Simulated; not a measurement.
## ZnO: field-gradient calculation

ZnO (P1, 4 atoms in the cell), computed with DFT, PBE, PAW with the program's default frozen-core files, scalar-relativistic, no spin polarisation.

The structure derives from an entry of the Crystallography Open Database. It belongs to a series of runs on one base structure; here: equal xy, yz and zx shear strains of -2 %, PAW files. Figures and captions count atoms from 1; the log counts them from 0 in places.

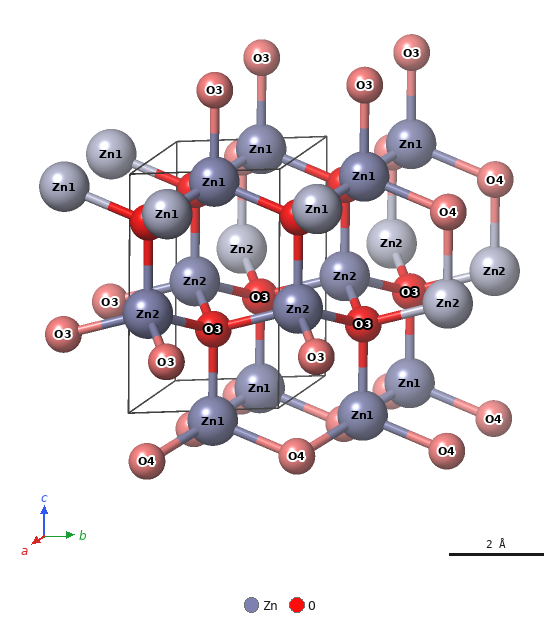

*The structure (ball-and-stick view of the cell of the calculation, repeated 2 × 2 × 1, seen slightly off an axis; neighbours outside the cell are drawn fainter; atoms are numbered from 1 in the order of the input).*

## Results in brief

```csv
quantity,value
outcome,converged
space group (tolerance 0.01 Å),P1 (1)
electrons treated,36
free energy,−7773.6544 eV
Fermi energy,7.657 eV
gap on the k-point mesh,0.76 eV
pressure,5.03 GPa
field gradient V_zz (10²¹ V/m²),"Zn −1.28, Zn 1.02, O −0.68, O −0.52"
largest force (length of the vector),0.293 eV/Å
hardware,"1 thread of Intel Xeon (Sapphire Rapids), 64 GiB of memory available, shared host"
wall time,46 s
peak memory,0.68 GiB
```

## Remarks

The cell is under a pressure of 5.0 GPa at this level, so it is not at its equilibrium volume.

## Input
```yaml
crystal:
  lattice:
    - [3.2493987239, -0.0324939872, -0.0324939872]
    - [-1.6528399803, 2.8303088355, -0.0118936248]
    - [-0.052038, -0.052038, 5.2038]
  atoms:
    - { symbol: Zn, position: [0.3333333333, 0.6666666667, 0.0] }
    - { symbol: Zn, position: [0.6666666667, 0.3333333333, 0.5] }
    - { symbol: O, position: [0.3333333333, 0.6666666667, 0.3821] }
    - { symbol: O, position: [0.6666666667, 0.3333333333, 0.8821] }
kpoints:
  mp_grid: { grid: [11, 11, 6] }
scf:
  occupations: { method: fermi_dirac, width: 0.02 }
hamiltonian:
  xc: pbe
  pseudopotentials: { kind: paw }
output:
  forces: true
  stress: true
  eigenvalues: true
  efg: { contact_densities: true }
  write_density: true
  write_potential: true
  elf: true
  volumetric_format: npy
```

Launch command:
```bash
dft run input.yaml --threads 1 --pin off --max-ram 4096MiB --backend cpu --events-out ev --progress --plain --runs-dir out
```

## Log
```
Engine: dft, x86_64-unknown-linux-gnu
Pseudopotentials: kind: paw
Pseudopotential: Zn, paw, valence charge 12, recommended cutoff 420 eV (normal), Zn.paw
Pseudopotential: O, paw, valence charge 6, recommended cutoff 420 eV (normal), O.paw
Functional definition: PBE
  parameter kappa = 0.804
  parameter beta = 0.06672455060314922
  exchange = pbe_x(kappa = kappa, mu = beta*pi^2/3)
  correlation = pbe_c(beta = beta)
Crystal: 4 atoms, lattice volume = 47.569 Å³
Basis set: ecut = 420 eV, 949 PW (Γ), exchange–correlation on 48×48×72 points (8 copies of the dense FFT grid, shifted against one another)
Bands: 22, of which v1, the nominal top of the filled ones, is band 18 counted from 1 (17 counted from 0)
Symmetry: 1 space group operations
Space group: P1 (ITA 1), of the structure as read, at distance tolerance 3.6e-5 Å
k-points: 364 of 726 (time reversal used)
Non-local potential: Zn, projectors of the file, l = 0: 2, l = 1: 2, l = 2: 3, l = 3: 1
Non-local potential: O, projectors of the file, l = 0: 2, l = 1: 2, l = 2: 1
PAW form: soft (Blöchl's): semilocal exchange-correlation on the pseudo side does not see the compensation charge
PAW one-centre angular grid: Zn, 590 points (default); XC on 64 Gauss nodes
PAW one-centre angular grid: O, 110 points (default); XC on 64 Gauss nodes
Initial density: superposition of atomic densities (neutral atoms: chi_scale 0, normalization atom), corrected by the library's trained network
Initial wavefunctions: pseudopotential atomic-orbital guess
Functional: x = pbe(κ = 0.804, μ = 0.2195149727645171), c = pbe(β = 0.06672455060314922)
SCF iter   1: F=—  HF=-7773.652998 eV  |F-HF|=—  |Δ(HF+E_count)|=         —  Δρ=6.94e-4  dr2=6.95e-5  ethr=1.77e-3  ⟨swp⟩=6.0  Hψ=35993  notcnv=0
preconditioner: auto → Resta (q_TF=auto, 2.604 Å⁻¹)  ε∞=7.5  [insulator: Δε(μ)=0.763 eV  Ē_g=12.696 eV  σ=0.020 eV  W_gap=1.00  n_scr=22 (ndim 8)  ℏωp=32.3 eV  f_vac=0.036  D(μ)=0.00/eV (n_scr^D=0)  ε∞_Penn≈7.5]
SCF iter   2: F=—  HF=-7773.654313 eV  |F-HF|=—  |Δ(HF+E_count)|=   1.31e-3  Δρ=4.22e-4  dr2=2.93e-5  ethr=1.93e-7  ⟨swp⟩=2.9  Hψ=21198  notcnv=0
SCF iter   3: F=—  HF=-7773.654388 eV  |F-HF|=—  |Δ(HF+E_count)|=   7.45e-5  Δρ=2.47e-4  dr2=1.31e-5  ethr=8.13e-8  ⟨swp⟩=2.0  Hψ=13832  notcnv=0
SCF iter   4: F=—  HF=-7773.654425 eV  |F-HF|=—  |Δ(HF+E_count)|=   3.69e-5  Δρ=1.06e-4  dr2=2.28e-6  ethr=3.64e-8  ⟨swp⟩=2.0  Hψ=13253  notcnv=0
SCF iter   5: F=—  HF=-7773.654433 eV  |F-HF|=—  |Δ(HF+E_count)|=   8.61e-6  Δρ=3.00e-5  dr2=2.35e-7  ethr=6.33e-9  ⟨swp⟩=2.0  Hψ=13931  notcnv=0
SCF iter   6: F=—  HF=-7773.654434 eV  |F-HF|=—  |Δ(HF+E_count)|=   7.23e-7  Δρ=1.68e-5  dr2=1.06e-7  ethr=2.78e-10  ⟨swp⟩=9.1  Hψ=61569  notcnv=0
SCF iter   7: F=-7773.654434 eV  HF=-7773.654434 eV  |F-HF|=2.20e-9  |Δ(HF+E_count)|=   6.39e-8  Δρ=4.96e-6  dr2=8.98e-9  ethr=2.78e-10  ⟨swp⟩=8.3  Hψ=54510  notcnv=0
SCF 1 converged in 7 iterations: F = -7773.654434 eV  dr2 = 8.98e-9
  greatest PAW one-centre occupation: 0.987 electrons in one spin orbital (limit 2), on the Zn atom at site 1 (counted from 0), in its partial waves of l = 2
SCF converged after 7 iterations
Free energy (F): -7773.654434 eV
Harris-Foulkes:  -7773.654434 eV  (|F-HF|=2.20e-9)
Internal energy: -7773.654434 eV  (E = F + TS)
E sigma→0 (E₀):  -7773.654434 eV
Fermi energy:    7.657448 eV
--- Per-component energies (eV) ---
  E_band       = 65.855868
  E_kinetic    = 612.003569
  E_local      = -4002.512017  (includes V_loc(G=0)·N_el)
  E_nonlocal   = 1335.422690
  E_hartree    = 1645.182681
  E_xc         = -420.062028
  E_vxc        = -290.004472  (∫ρ·V_xc dr)
  E_paw        = -3980.519613  (= ΣΔE_a)
  E_vpaw       = -879.423584  (= ΣTr[D̂ρ^β])
  E_aug_tail   = 0.004192  (compensation charges beyond the density's cutoff)
  E_ewald      = -2963.173909
  E_smearing   = -0.000000  (= −TS)
  E_closure    = -0.000000  (closes the sum)
  Σ components = -7773.654434   (vs F -7773.654434, Δ=0.00e0)
--- Forces (eV/Å), atoms counted from 1 ---
  atom   1  Zn     0.25149583     0.10090782     0.04112643
  atom   2  Zn    -0.05728048     0.09221821     0.03153824
  atom   3  O      0.07770470    -0.09210049    -0.03011947
  atom   4  O     -0.27191774    -0.10102401    -0.04255848
  max |Σ_I F_I| component: 1.33e-5 eV/Å
--- Stress (GPa, compression-positive) ---
        4.960779       1.790072       1.067841
        1.790072       4.922562       1.065574
        1.067841       1.065574       5.201296
  P = ⅓ Tr σ = 5.0282 GPa (50.282 kbar)
--- PAW observables at the nuclei: V_zz in 10²¹ V/m², potentials from the cell's mean, atoms counted from 1 ---
  atom   1  Zn V_zz =    -1.283971   η = 0.4516   by run symmetry: allowed
            electrostatic potential = -3944.988159 V   contact ρ = 166591.561034 e/Å³
  atom   2  Zn V_zz =    +1.019980   η = 0.6291   by run symmetry: allowed
            electrostatic potential = -3944.987176 V   contact ρ = 166591.530467 e/Å³
  atom   3  O  V_zz =    -0.681876   η = 0.3146   by run symmetry: allowed
            electrostatic potential = -623.849258 V   contact ρ = 2156.885062 e/Å³
  atom   4  O  V_zz =    -0.516384   η = 0.3795   by run symmetry: allowed
            electrostatic potential = -623.848984 V   contact ρ = 2156.882104 e/Å³
--- Band table (eV; the first three rows and the last of 364) ---
  k-point 0: bands = ["-10.8465", "-10.1134", "1.5099", "1.5183", "1.6022", "1.6378", "1.6960", "1.7132", "2.6994", "2.7071", "2.9141", "2.9160", "3.2036", "6.4224", "6.4778", "7.1264", "7.2037", "7.2744", "8.0359", "12.4443", "15.4828", "19.9452"]
  k-point 1: bands = ["-10.7999", "-10.1651", "1.5013", "1.5181", "1.5299", "1.5589", "1.6769", "1.6955", "2.7192", "2.7259", "2.9063", "2.9078", "3.5161", "6.4753", "6.5308", "6.5879", "7.1528", "7.2128", "8.6786", "12.2145", "15.6890", "19.9434"]
  k-point 2: bands = ["-10.6709", "-10.3045", "1.3628", "1.4295", "1.5360", "1.5516", "1.6322", "1.6507", "2.7695", "2.7740", "2.8796", "2.8810", "4.2034", "5.8020", "6.6207", "6.6775", "7.0129", "7.0714", "9.6832", "11.5895", "16.3048", "18.7715"]
  k-point 363: bands = ["-10.1889", "-9.9358", "1.2598", "1.5204", "1.7795", "2.0156", "2.1908", "2.2393", "2.7227", "2.8381", "2.9497", "3.1506", "3.4430", "3.9372", "4.6882", "4.9731", "6.1363", "6.2314", "12.5476", "14.3400", "15.2869", "15.9272"]
```

## File v_z.tsv
```
# z_ang	v_es[eV]	v_tot[eV]
# format = dft-planar-average/11
# xc	pbe
# density_cutoff_ev	1680
# datasets	Zn=:simpson_from_first_knot:soft	O=:simpson_from_first_knot:soft
# lattice	3.249398724	-0.032493987	-0.032493987
# lattice	-1.652839980	2.830308835	-0.011893625
# lattice	-0.052038000	-0.052038000	5.203800000
# sites	4
# site	30	-0.018760412	1.876041228	-0.018760412
# site	30	1.589300156	0.895754620	2.576272800
# site	8	-0.038644132	1.856157508	1.969611568
# site	8	1.569416436	0.875870900	4.564644780
0.000000	-8.829063e-1	-1.426431e1
0.144564	3.957299e-1	-1.213731e1
0.289129	1.578351e0	-9.900811e0
0.433693	3.207851e0	-6.979124e0
0.578258	5.119874e0	-3.734052e0
0.722822	7.183331e0	-4.785965e-1
0.867387	9.035835e0	1.758431e0
1.011951	1.014753e1	2.772681e0
1.156516	1.054177e1	3.048630e0
1.301080	1.026402e1	2.056394e0
1.445645	8.674799e0	-5.173314e-1
1.590209	6.467804e0	-3.789239e0
1.734773	3.857319e0	-7.382763e0
1.879338	1.019801e0	-1.109219e1
2.023902	-1.233259e0	-1.418910e1
2.168467	-2.514591e0	-1.615736e1
2.313031	-2.797887e0	-1.679033e1
2.457596	-2.223842e0	-1.611359e1
2.602160	-8.818328e-1	-1.426421e1
2.746725	3.970273e-1	-1.213693e1
2.891289	1.579774e0	-9.900119e0
3.035854	3.209327e0	-6.978367e0
3.180418	5.121351e0	-3.733143e0
3.324982	7.184764e0	-4.777092e-1
3.469547	9.037177e0	1.760532e0
3.614111	1.014874e1	2.774012e0
3.758676	1.054282e1	3.049669e0
3.903240	1.026489e1	2.058319e0
4.047805	8.675492e0	-5.156896e-1
4.192369	6.468364e0	-3.787648e0
4.336934	3.857795e0	-7.381350e0
4.481498	1.020214e0	-1.109074e1
4.626063	-1.232974e0	-1.418781e1
4.770627	-2.514571e0	-1.615621e1
4.915191	-2.798241e0	-1.678960e1
5.059756	-2.224587e0	-1.611321e1
```

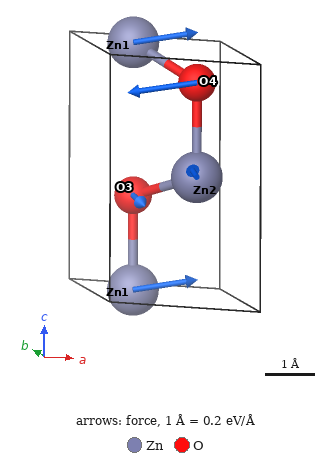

*Forces on the atoms as blue arrows (ball-and-stick view of the cell of the calculation, seen slightly off an axis; atoms are numbered from 1 in the order of the input).*

The largest act on O4 (0.29 eV/Å); Zn1 (0.27 eV/Å); O3 (0.12 eV/Å); Zn2 (0.11 eV/Å). The geometry is not a stationary point of this energy.

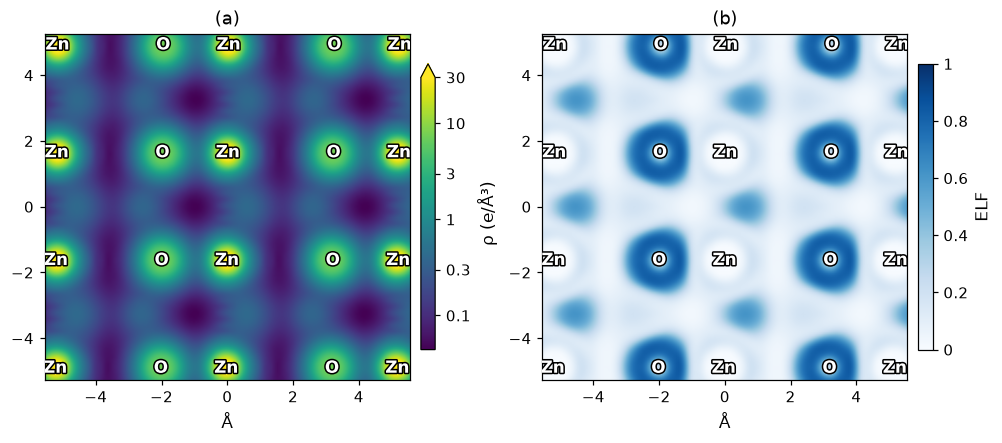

*(a) valence charge density (pseudo); (b) electron localisation function on the (110) plane of the conventional cell.*

Atoms in the plane: Zn and O. Zn–O (1.99 Å): ρ at the midpoint is about 0.59 e/Å³; the ELF is about 0.25 at the midpoint. Away from the nuclei the density in this plane falls to 0.04 e/Å³ at its lowest. In a PAW calculation such maps are meaningful between the atoms, not at the nuclei.

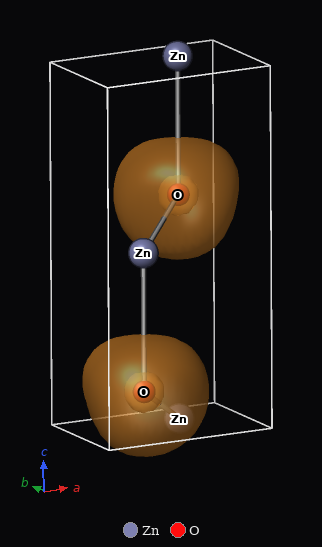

*Isosurface of the ELF at 0.6 (orange), seen slightly off an axis. Only the valence region is drawn (cores and ρ < 0.01 e/Å³ removed). Sticks mark near contacts. The outline is the cell set on symmetry axes.*

Along the contacts the grid gives the following. Zn–O (1.94 Å): the ELF is about 0.25 at the midpoint. Zn–O (1.99 Å): the ELF is about 0.25 at the midpoint.
